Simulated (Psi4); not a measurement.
**C3H8 (propane): BLYP/def2-SVP**

Aim: the vertical ionisation energy of C3H8 (propane) at BLYP/def2-SVP, from 2 runs. 

The calculation is run with Psi4 1.11.

1 further run of the same task is left out (set aside as unsound or not needed).

**What was measured.**

From NIST CCCBDB, for the gas: dipole moment 0.08 D.

The results are compared with them further down.

**1. Starting point**

C3H8 has 11 atoms, charge 0, and is taken as a singlet. As SMILES, `CCC`. The coordinates come from a PBE0-D4/def2-TZVP relaxation.

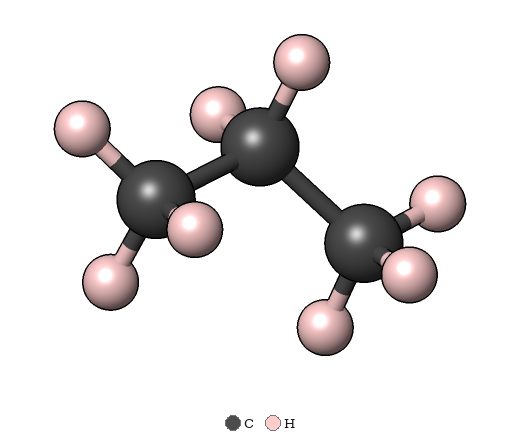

Viewed from a chosen angle; carbon dark grey, hydrogen pink.

**2. Energy and gradient at BLYP/def2-SVP**

job.py reads:

```python
import psi4

psi4.set_memory(1600000000)
psi4.set_num_threads(1)
psi4.set_output_file('c3h8.out', False)

molecule = psi4.geometry("""
C
C 1 1.519314
C 2 1.519344 1 112.6986
H 1 1.093802 2 111.05526 3 59.74967
H 1 1.093878 4 107.40934 2 121.6069
H 1 1.092538 4 107.72339 5 115.78992
H 2 1.095282 1 109.48846 6 -57.86568
H 2 1.095259 7 105.98003 3 117.98955
H 3 1.092581 2 111.69513 8 -57.87864
H 3 1.093865 9 107.72405 2 122.20698
H 3 1.093899 9 107.7232 10 115.58275
symmetry c1
no_reorient
no_com
""")

psi4.set_options({
    'basis': 'def2-SVP',
    'puream': True,
    'e_convergence': 1e-09,
    'd_convergence': 1e-08,
    'scf_type': 'pk',
    'dft_radial_points': 99,
    'dft_spherical_points': 590,
})

result = psi4.gradient('blyp')
print('gradient / Eh bohr^-1')
print(result.np.round(6))
```

Run with:

```bash
python job.py
```

c3h8.out:

```text
[...]
  Running in c1 symmetry.
[...]
  Nuclear repulsion =   82.789004575568370
[...]
  Multiplicity = 1
[...]
  Nalpha       = 13
  Nbeta        = 13
[...]
    Number of basis functions: 82
[...]
   @RKS iter   1:  -118.37475701240415    2.81606e-02   1.23493e-02 ADIIS/DIIS
[...]
   @RKS iter  11:  -118.95856282110525   -4.68958e-13   3.95312e-09 DIIS
[...]
    Orbital Energies [Eh]
    ---------------------
    Doubly Occupied:
       1A     -9.913908     2A     -9.908267     3A     -9.908246
       4A     -0.692325     5A     -0.597877     6A     -0.509607
       7A     -0.400213     8A     -0.381802     9A     -0.345983
      10A     -0.327449    11A     -0.290310    12A     -0.288368
      13A     -0.277910
[...]
  @RKS Final Energy:  -118.95856282110525
   => Energetics <=
    Nuclear Repulsion Energy =             82.7890045755683701
    One-Electron Energy =                -322.0346224179064052
    Two-Electron Energy =                 139.4510477875369077
    DFT Exchange-Correlation Energy =     -19.1639927663041050
    Empirical Dispersion Energy =           0.0000000000000000
    VV10 Nonlocal Energy =                  0.0000000000000000
    Total Energy =                       -118.9585628211052466
[...]
 Multipole Moments:
 ------------------------------------------------------------------------------------
     Multipole            Electronic (a.u.)      Nuclear  (a.u.)        Total (a.u.)
 ------------------------------------------------------------------------------------
 L = 1.  Multiply by 2.5417464519 to convert [e a0] to [Debye]
 Dipole X            :         -0.0001366            0.0001276           -0.0000090
 Dipole Y            :          0.3934501           -0.3728726            0.0205775
 Dipole Z            :          0.2617963           -0.2481490            0.0136473
 Magnitude           :                                                    0.0246918
[...]
  -Total Gradient:
     Atom            X                  Y                   Z
    ------   -----------------  -----------------  -----------------
       1       -0.000046882168    -0.001341181578    -0.000703438369
       2       -0.000005817616     0.001474193549     0.000953014841
       3        0.000016427093    -0.001142886168    -0.000957587256
       4        0.008564742595     0.004941709948     0.004624074259
       5       -0.008522490210     0.004925228623     0.004609477122
       6       -0.000000480848    -0.009917154034     0.004793386913
       7       -0.008404822433    -0.005911021144    -0.003928944213
       8        0.008416009779    -0.005919960379    -0.003935841643
       9        0.000001335684     0.000594372579    -0.010967593678
      10       -0.008533408647     0.006154957927     0.002758115478
      11        0.008515386592     0.006142111002     0.002755582065
[...]
```

The script printed:

```text
gradient / Eh bohr^-1
[[-4.7000e-05 -1.3410e-03 -7.0300e-04]
 [-6.0000e-06  1.4740e-03  9.5300e-04]
 [ 1.6000e-05 -1.1430e-03 -9.5800e-04]
 [ 8.5650e-03  4.9420e-03  4.6240e-03]
 [-8.5220e-03  4.9250e-03  4.6090e-03]
 [-0.0000e+00 -9.9170e-03  4.7930e-03]
 [-8.4050e-03 -5.9110e-03 -3.9290e-03]
 [ 8.4160e-03 -5.9200e-03 -3.9360e-03]
 [ 1.0000e-06  5.9400e-04 -1.0968e-02]
 [-8.5330e-03  6.1550e-03  2.7580e-03]
 [ 8.5150e-03  6.1420e-03  2.7560e-03]]
```

Wall time 20 s (1 thread of Intel Xeon Platinum 8559C (Emerald Rapids), shared host); peak memory 0.99 GiB.

**3. The doublet cation, same level**

calc.inp reads:

```
memory 1600 mb

molecule molecule1 {
  1 2
  C
  C 1 1.519314
  C 2 1.519344 1 112.6986
  H 1 1.093802 2 111.05526 3 59.74967
  H 1 1.093878 4 107.40934 2 121.6069
  H 1 1.092538 4 107.72339 5 115.78992
  H 2 1.095282 1 109.48846 6 -57.86568
  H 2 1.095259 7 105.98003 3 117.98955
  H 3 1.092581 2 111.69513 8 -57.87864
  H 3 1.093865 9 107.72405 2 122.20698
  H 3 1.093899 9 107.7232 10 115.58275
  symmetry c1
  no_reorient
  no_com
}

set globals {
  basis def2-SVP
  reference uks
  puream true
  e_convergence 1e-09
  d_convergence 1e-08
  scf_type pk
  dft_radial_points 99
  dft_spherical_points 590
  maxiter 200
}

result, w = gradient("blyp", return_wfn=True)
```

Run with:

```bash
psi4 -n 1 calc.inp calc.out
```

calc.out (excerpt; [...] marks lines left out):

```text
[...]
  Running in c1 symmetry.
[...]
  Nuclear repulsion =   82.789004575568370
[...]
  Multiplicity = 2
[...]
  Nalpha       = 13
  Nbeta        = 12
[...]
    Number of basis functions: 82
[...]
   @UKS iter   1:  -118.18688786350808    2.16030e-01   9.96612e-03 DIIS/ADIIS
[...]
   @UKS iter  20:  -118.55606964822528   -3.15481e-12   6.22145e-09 DIIS
[...]
   @S^2 Observed:                7.516362281E-01
[...]
  @UKS Final Energy:  -118.55606964822528
   => Energetics <=
    Nuclear Repulsion Energy =             82.7890045755683701
    One-Electron Energy =                -315.3354547507549341
    Two-Electron Energy =                 132.8062633086486812
    DFT Exchange-Correlation Energy =     -18.8158827816873711
    Empirical Dispersion Energy =           0.0000000000000000
    VV10 Nonlocal Energy =                  0.0000000000000000
    Total Energy =                       -118.5560696482252752
[...]
 Multipole Moments:
[...]
  -Total Gradient:
     Atom            X                  Y                   Z
    ------   -----------------  -----------------  -----------------
       1       -0.000080551126    -0.039965800607    -0.036230177788
       2       -0.000021641793     0.081947959233     0.054528139722
       3        0.000051500381    -0.048833428064    -0.022890385459
       4        0.012007082658     0.017563315174     0.013127342430
       5       -0.011911899496     0.017632852652     0.012978616094
       6        0.000082493809    -0.008812492993     0.003999199805
       7       -0.015362335750    -0.028688383670    -0.019181091261
       8        0.015379520839    -0.028775459423    -0.019068772369
       9       -0.000077323223     0.000288037587    -0.009642082469
      10       -0.011973265556     0.018870623693     0.011129179880
      11        0.011906419194     0.018772989560     0.011250172204
[...]
```

Run time: 43 s. Hardware: 1 thread of Intel Xeon Platinum 8559C (Emerald Rapids), shared host; peak memory 0.99 GiB.

**4. Summary of results**

At BLYP/def2-SVP:

| quantity | value |
| --- | --- |
| singlet C3H8: total energy | -118.95856 Eh |
| singlet C3H8: dipole moment | 0.06 D |
| singlet C3H8: HOMO energy | -7.56 eV |
| singlet C3H8: LUMO energy | 1.07 eV |
| singlet C3H8: HOMO–LUMO gap | 8.63 eV |
| singlet C3H8: largest force on an atom | 0.566 eV/Å |
| doublet cation: total energy | -118.55607 Eh |
| doublet cation: HOMO energy (highest over α and β) | -14.46 eV |
| doublet cation: LUMO energy (lowest over α and β) | -14.34 eV |
| doublet cation: ⟨S²⟩ | 0.752 |
| doublet cation: largest force on an atom | 5.062 eV/Å |
| vertical ionisation energy (to the doublet cation) | 10.952 eV |

In words: The vertical ionisation energy comes to 10.95 eV (253 kcal/mol). The largest force (singlet C3H8) is 0.57 eV/Å: the shape isn't a stationary point for this species at this level. −ε(HOMO) before ionisation, 7.56 eV, is 3.39 eV below this ionisation energy. At BLYP/def2-SVP: Experiment gives 0.08 D for the dipole moment (NIST CCCBDB), so the computed value is 0.02 D (22 %) too low.
